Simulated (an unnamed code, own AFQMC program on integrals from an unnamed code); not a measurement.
# ScB (singlet): AFQMC on the coupled-cluster ladder at distance Sc1–B2 = 2.529 Å, def2-SVP

Aim: compute ScB (singlet) with auxiliary-field quantum Monte Carlo on the same integrals as coupled cluster, and set the energies side by side.

Computed with the unnamed code, Gaussian basis, and an in-house AFQMC program on its integrals; all values are calculated. Level: def2-SVP, frozen cores.

Plan: Full CI; CCSD(T) on RHF; Full CI; PBE (unrestricted); CCSDT(Q) on RHF; CCSDTQ on RHF; r2SCAN (unrestricted); PBE0 (unrestricted); B3LYP (unrestricted); wB97M-V (unrestricted); B2PLYP (unrestricted); Phaseless AFQMC, CISD trial on RHF; Phaseless AFQMC, CISD trial on RHF; Free-projection AFQMC, CISD trial on RHF; UHF; CCSD(T) on UHF; CCSDT(Q) on UHF; CCSDTQ on UHF; Phaseless AFQMC, CISD trial on UHF; Phaseless AFQMC, CISD trial on UHF; Free-projection AFQMC, CISD trial on UHF.

11 further runs of the same task are left out: 1 for a known fault of the program, 10 that didn't finish.

**1. What is computed**

The geometry derives from a PBE0/def2-TZVP stationary point (not a proven minimum). One bond is set to the value named and the two fragments are kept rigid.

2 atoms, charge 0, spin multiplicity 1.

Atoms are counted from 1 here; the program's logs count them from 0.

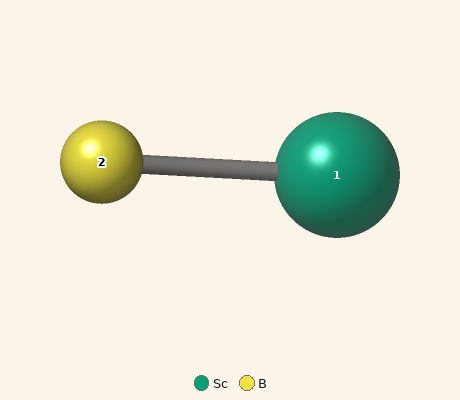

The structure; scandium teal, boron yellow; atoms are numbered from 1 in the order of the file.

**2. Full CI**

File in.yaml:

```yaml
crystal:
  periodic: [false, false, false]
  atoms:
    - {symbol: Sc, position_ang: [0.000000, 0.000000, 0.000000]}
    - {symbol: B, position_ang: [0.000000, 0.000000, 2.529000]}
basis:
  gaussian: {orbitals: def2-SVP}
correlation: {method: fci, electrons: outside_noble_gas}
```

The run is started by

```sh
$ dft run in.yaml --threads 1 --pin off --events-out ev --progress --plain --max-ram 24576MiB --backend cuda --devices 0, --max-vram 18GiB
```

What it wrote, cut to the lines that bear on the results:

```text
Functional definition: HF
  name "HF"
  cite "Fock, Z. Phys. 61, 126 (1930) doi:10.1007/BF01340294"
  parent pbe
[...]
851 factors; integrals over basis functions are off by at most 2.0e-7 eV
[...]
mean field -21336.17174746 eV, -784.0898495426 hartree, gradient 2.0e-6 eV, S^2 0.000000; 8 other end points of the search recorded, 0 dependent functions left out; unrestricted orbitals would lower it
[...]
determinant -21336.17174746 eV, -784.0898495426 hartree, with singles and doubles -21340.03048904 eV, -784.2316556802 hartree
determinant -21335.03783568 eV, -784.0481790533 hartree, with singles and doubles -21339.93861534 eV, -784.2282793838 hartree
determinant -21336.17174746 eV, -784.0898495426 hartree, with singles and doubles -21339.98355052 eV, -784.2299307211 hartree
determinant -21335.03783568 eV, -784.0481790533 hartree, with singles and doubles -21339.95696258 eV, -784.2289536324 hartree
unrestricted determinant -21337.69788708 eV, -784.1459341390 hartree, S^2 1.9254
10 core orbitals not correlated: weight in the atoms' cores, before any rotation towards them, 0.999 or more for the frozen orbitals, at most 0.000 for the correlated occupied ones
reference -21336.17174746 eV, -784.0898495426 hartree; 3, 3 occupied and 32, 32 virtual orbitals, 851 factors
state -21340.61509095 eV, -784.2531394038 hartree
Total energy: -21340.61509095 eV, -784.2531394038 hartree
```

Run time: 12 s. Hardware: 1 × NVIDIA H100 80GB HBM3 with 1 thread of AMD EPYC 7R13 (Zen 3), shared host; peak host memory 1.6 GiB.

From the report: 10,710,353 determinants, symmetry A1.

**3. CCSD(T) on RHF**

Edit in.yaml of step 2 so:

```diff
@@ -7,2 +7,3 @@
   gaussian: {orbitals: def2-SVP}
-correlation: {method: fci, electrons: outside_noble_gas}
+magnetization: {spin_polarized: false}
+correlation: {method: ccsd_t, electrons: outside_noble_gas, hamiltonian_folder: ham}
```

Launched as before.

What it wrote, cut to the lines that bear on the results:

```text
Functional definition: HF
  name "HF"
  cite "Fock, Z. Phys. 61, 126 (1930) doi:10.1007/BF01340294"
  parent pbe
[...]
492 factors; integrals over basis functions are off by at most 1.1e-3 eV
[...]
mean field -21336.17174099 eV, -784.0898493049 hartree, gradient 1.9e-6 eV, S^2 0.000000; 10 other end points of the search recorded, 0 dependent functions left out; unrestricted orbitals would lower it
[...]
10 core orbitals not correlated: weight in the atoms' cores, before any rotation towards them, 0.999 or more for the frozen orbitals, at most 0.000 for the correlated occupied ones
reference -21336.17174099 eV, -784.0898493049 hartree; 3, 3 occupied and 32, 32 virtual orbitals, 492 factors
second order -2.56951121 eV of doubles, -0.00000000 eV of singles
cycle   1  -3.81175383 eV  change    5.6e-8 eV  update   5.4e-6
perturbative correction -0.16458475 eV, -0.0060483780 hartree
Total energy: -21340.14807957 eV, -784.2359770523 hartree
```

Run time: 13 s. Hardware: 1 × NVIDIA H100 80GB HBM3 with 1 thread of AMD EPYC 7R13 (Zen 3), shared host; peak host memory 1.6 GiB.

From the report: correlation -3.9763 eV; T1 0.044; largest double amplitude 0.16.

This run also writes the integrals to the folder ham.

**4. Full CI**

File in.yaml:

```yaml
hamiltonian:
  integrals:
    folder: ../ham
correlation: {method: fci}
```

Same command.

What it wrote:

```text
Functional definition: HF
  name "HF"
  cite "Fock, Z. Phys. 61, 126 (1930) doi:10.1007/BF01340294"
  parent pbe
  exchange = exact_x
  correlation = 0
reference -21336.17174099 eV, -784.0898493049 hartree; 3, 3 occupied and 32, 32 virtual orbitals, 492 factors
state -21340.61504313 eV, -784.2531376465 hartree
Total energy: -21340.61504313 eV, -784.2531376465 hartree
```

It took 14 s on 1 × NVIDIA H100 80GB HBM3 with 1 thread of AMD EPYC 7R13 (Zen 3), shared host; peak host memory 1.6 GiB.

From the report: 10,710,353 determinants.

**5. PBE (unrestricted)**

File in.yaml:

```yaml
crystal:
  periodic: [false, false, false]
  atoms:
    - {symbol: Sc, position_ang: [0.000000, 0.000000, 0.000000]}
    - {symbol: B, position_ang: [0.000000, 0.000000, 2.529000]}
basis:
  gaussian: {orbitals: def2-SVP}
magnetization: {spin_polarized: true, initial_magnetization: 0}
hamiltonian: {xc: {name: PBE}}
output: {orbitals: {seedname: orbitals}}
```

The run is started by

```sh
$ dft run in.yaml --threads 1 --pin off --events-out ev --progress --plain --max-ram 8192MiB --backend cpu
```

What it wrote, cut to the lines that bear on the results:

```text
Functional definition: PBE
  name "PBE"
  cite "Perdew, Burke & Ernzerhof, Phys. Rev. Lett. 77, 3865 (1996) doi:10.1103/PhysRevLett.77.3865"
  parent pbe
[...]
536 factors; their error is unknown
[...]
mean field -21359.12798524 eV, -784.9334757206 hartree, gradient 3.0e-6 eV, S^2 1.534526; 26 other end points of the search recorded, 0 dependent functions left out
reference -21359.12803347 eV, -784.9334774931 hartree; 13, 13 occupied and 32, 32 virtual orbitals, 536 factors
Total energy: -21359.12803347 eV, -784.9334774931 hartree
```

Wall time 28 s (1 thread of AMD EPYC 7R13 (Zen 3), shared host); peak memory 1.6 GiB.

From the report: ⟨S²⟩ of the determinant 1.535 (pure singlet: 0.00). The determinant is far from a pure spin state, so its energy mixes those of several spin states (harmless only where they are near-degenerate, as at dissociation).

**6. CCSDT(Q) on RHF**

File in.yaml:

```yaml
crystal:
  periodic: [false, false, false]
  atoms:
    - {symbol: Sc, position_ang: [0.000000, 0.000000, 0.000000]}
    - {symbol: B, position_ang: [0.000000, 0.000000, 2.529000]}
basis:
  gaussian: {orbitals: def2-SVP}
magnetization: {spin_polarized: false}
correlation: {method: ccsdt_q, electrons: outside_noble_gas}
```

The run is started by

```sh
$ dft run in.yaml --threads 1 --pin off --events-out ev --progress --plain --max-ram 24576MiB --backend cuda --devices 0, --max-vram 18GiB
```

What it wrote:

```text
Functional definition: HF
  name "HF"
  cite "Fock, Z. Phys. 61, 126 (1930) doi:10.1007/BF01340294"
  parent pbe
  exchange = exact_x
  correlation = 0
851 factors; integrals over basis functions are off by at most 2.0e-7 eV
mean field evaluation 1: about -21332.5323 eV, gradient 1.7e1 eV
mean field evaluation 2: about -21332.5435 eV, gradient 1.7e1 eV
mean field evaluation 4: about -21334.9942 eV, gradient 1.7e0 eV
mean field evaluation 8: about -21335.0290 eV, gradient 2.8e-1 eV
mean field evaluation 16: about -21335.0378 eV, gradient 8.3e-7 eV
mean field evaluation 32: about -21333.2685 eV, gradient 1.9e1 eV
mean field evaluation 64: about -21335.0378 eV, gradient 2.2e-6 eV
mean field evaluation 96: about -21336.1789 eV, gradient 5.4e-1 eV
mean field evaluation 128: about -21334.6947 eV, gradient 9.0e-1 eV
mean field evaluation 160: about -21331.3261 eV, gradient 5.7e0 eV
mean field evaluation 192: about -21336.1523 eV, gradient 9.4e-1 eV
mean field evaluation 224: about -21335.0378 eV, gradient 6.6e-4 eV
mean field evaluation 256: about -21332.4681 eV, gradient 2.1e-4 eV
mean field evaluation 288: about -21333.0130 eV, gradient 2.3e-1 eV
mean field evaluation 320: about -21333.8532 eV, gradient 2.4e0 eV
mean field evaluation 352: about -21324.1152 eV, gradient 2.3e1 eV
mean field evaluation 384: about -21332.4932 eV, gradient 6.9e0 eV
mean field evaluation 416: about -21326.3282 eV, gradient 1.7e0 eV
mean field evaluation 448: about -21331.5226 eV, gradient 9.5e-4 eV
mean field evaluation 480: about -21330.8886 eV, gradient 1.8e1 eV
mean field evaluation 512: about -21335.0323 eV, gradient 6.1e-1 eV
mean field evaluation 544: about -21332.9251 eV, gradient 3.0e0 eV
mean field -21336.17174746 eV, -784.0898495426 hartree, gradient 2.0e-6 eV, S^2 0.000000; 10 other end points of the search recorded, 0 dependent functions left out; unrestricted orbitals would lower it
[... 21 lines left out ...]
determinant -21336.17174746 eV, -784.0898495426 hartree, with singles and doubles -21339.98126678 eV, -784.2298467953 hartree
determinant -21335.03783568 eV, -784.0481790533 hartree, with singles and doubles -21339.93861534 eV, -784.2282793838 hartree
determinant -21333.48768819 eV, -783.9912121838 hartree, with singles and doubles -21336.80464524 eV, -784.1131081068 hartree
determinant -21333.00999171 eV, -783.9736571618 hartree, with singles and doubles -21337.09911351 eV, -784.1239296162 hartree
determinant -21336.17174746 eV, -784.0898495426 hartree, with singles and doubles -21339.98355140 eV, -784.2299307537 hartree
determinant -21335.03783568 eV, -784.0481790533 hartree, with singles and doubles -21339.95696303 eV, -784.2289536490 hartree
determinant -21335.03783568 eV, -784.0481790533 hartree, with singles and doubles -21339.93861639 eV, -784.2282794224 hartree
determinant -21335.03783568 eV, -784.0481790533 hartree, with singles and doubles -21339.95695954 eV, -784.2289535206 hartree
[... 1 line left out ...]
unrestricted determinant -21338.24371988 eV, -784.1659931245 hartree, S^2 1.9395
10 core orbitals not correlated: weight in the atoms' cores, before any rotation towards them, 0.999 or more for the frozen orbitals, at most 0.000 for the correlated occupied ones
[... 1 line left out ...]
second order -2.56958981 eV of doubles, -0.00000000 eV of singles
[... 331 lines left out ...]
the amplitudes didn't converge, or were refused; trying again from the screening CCSD amplitudes
[... 328 lines left out ...]
Error: not converged in 300 cycles: update norm 3.294e-3, energy change -1.326e-3 eV, smallest ratio of the change in the update to the step in singles and doubles: 2.8e-7
```

It took 12 s on 1 × NVIDIA H100 80GB HBM3 with 1 thread of AMD EPYC 7R13 (Zen 3), shared host; peak host memory 1.6 GiB.

The run did not converge; it gives no energy for the table.

**7. CCSDTQ on RHF**

Edit in.yaml of step 6 so:

```diff
@@ -8,2 +8,2 @@
 magnetization: {spin_polarized: false}
-correlation: {method: ccsdt_q, electrons: outside_noble_gas}
+correlation: {method: ccsdtq, electrons: outside_noble_gas}
```

Same command.

What it wrote, cut to the lines that bear on the results:

```text
Functional definition: HF
  name "HF"
  cite "Fock, Z. Phys. 61, 126 (1930) doi:10.1007/BF01340294"
  parent pbe
[...]
851 factors; integrals over basis functions are off by at most 2.0e-7 eV
[...]
mean field -21336.17174746 eV, -784.0898495426 hartree, gradient 2.0e-6 eV, S^2 0.000000; 10 other end points of the search recorded, 0 dependent functions left out; unrestricted orbitals would lower it
[...]
10 core orbitals not correlated: weight in the atoms' cores, before any rotation towards them, 0.999 or more for the frozen orbitals, at most 0.000 for the correlated occupied ones
reference -21336.17174746 eV, -784.0898495426 hartree; 3, 3 occupied and 32, 32 virtual orbitals, 851 factors
second order -2.56958981 eV of doubles, -0.00000000 eV of singles
cycle   1  -3.22061760 eV  change   -6.5e-1 eV  update   1.2e-1
[...]
cycle  55  -4.05604236 eV  change   -4.3e-9 eV  update   3.6e-7
Total energy: -21340.22778982 eV, -784.2389063500 hartree
```

Wall time 16 s (1 × NVIDIA H100 80GB HBM3 with 1 thread of AMD EPYC 7R13 (Zen 3), shared host); peak host memory 1.6 GiB.

From the report: correlation -4.0560 eV; T1 0.053; largest double amplitude 0.17.

**8. r2SCAN (unrestricted)**

Edit in.yaml of step 7 so:

```diff
@@ -7,3 +7,3 @@
   gaussian: {orbitals: def2-SVP}
-magnetization: {spin_polarized: false}
-correlation: {method: ccsdtq, electrons: outside_noble_gas}
+magnetization: {spin_polarized: true, initial_magnetization: 0}
+hamiltonian: {xc: {name: r2SCAN}}
```

The run is started by

```sh
$ dft run in.yaml --threads 1 --pin off --events-out ev --progress --plain --max-ram 8192MiB --backend cpu
```

What it wrote, cut to the lines that bear on the results:

```text
Functional definition: r2SCAN
  name "r2SCAN"
  cite "Furness, Kaplan, Ning, Perdew & Sun, J. Phys. Chem. Lett. 11, 8208 (2020) doi:10.1021/acs.jpclett.0c02405"
  cite "Furness, Kaplan, Ning, Perdew & Sun, J. Phys. Chem. Lett. 11, 9248 (2020) doi:10.1021/acs.jpclett.0c03077"
  parent r2scan
[...]
536 factors; their error is unknown
[...]
mean field -21364.82248922 eV, -785.1427448818 hartree, gradient 4.7e-6 eV, S^2 1.758721; 30 other end points of the search recorded, 0 dependent functions left out
reference -21364.82251544 eV, -785.1427458456 hartree; 13, 13 occupied and 32, 32 virtual orbitals, 536 factors
Total energy: -21364.82251544 eV, -785.1427458456 hartree
```

Run time: 76 s. Hardware: 1 thread of AMD EPYC 7R13 (Zen 3), shared host; peak memory 1.6 GiB.

From the report: ⟨S²⟩ of the determinant 1.759 (pure singlet: 0.00). The determinant is far from a pure spin state, so its energy mixes those of several spin states (harmless only where they are near-degenerate, as at dissociation).

**9. PBE0 (unrestricted)**

Edit in.yaml of step 8 so:

```diff
@@ -8,2 +8,3 @@
 magnetization: {spin_polarized: true, initial_magnetization: 0}
-hamiltonian: {xc: {name: r2SCAN}}
+hamiltonian: {xc: {name: PBE0}}
+output: {orbitals: {seedname: orbitals}}
```

The command is unchanged.

What it wrote, cut to the lines that bear on the results:

```text
Functional definition: PBE0
  name "PBE0"
  cite "Adamo & Barone, J. Chem. Phys. 110, 6158 (1999) doi:10.1063/1.478522"
  cite "Perdew, Burke & Ernzerhof, Phys. Rev. Lett. 77, 3865 (1996) doi:10.1103/PhysRevLett.77.3865"
  parent pbe
[...]
492 factors; integrals over basis functions are off by at most 1.1e-3 eV
[...]
mean field -21359.96409946 eV, -784.9642023513 hartree, gradient 2.8e-6 eV, S^2 1.726494; 18 other end points of the search recorded, 0 dependent functions left out
reference -21359.96413660 eV, -784.9642037163 hartree; 13, 13 occupied and 32, 32 virtual orbitals, 492 factors
Total energy: -21359.96413660 eV, -784.9642037163 hartree
```

It took 26 s on 1 thread of AMD EPYC 7R13 (Zen 3), shared host; peak memory 1.6 GiB.

From the report: ⟨S²⟩ of the determinant 1.726 (pure singlet: 0.00). The determinant is far from a pure spin state, so its energy mixes those of several spin states (harmless only where they are near-degenerate, as at dissociation).

(Continued in part 2 of 3.)
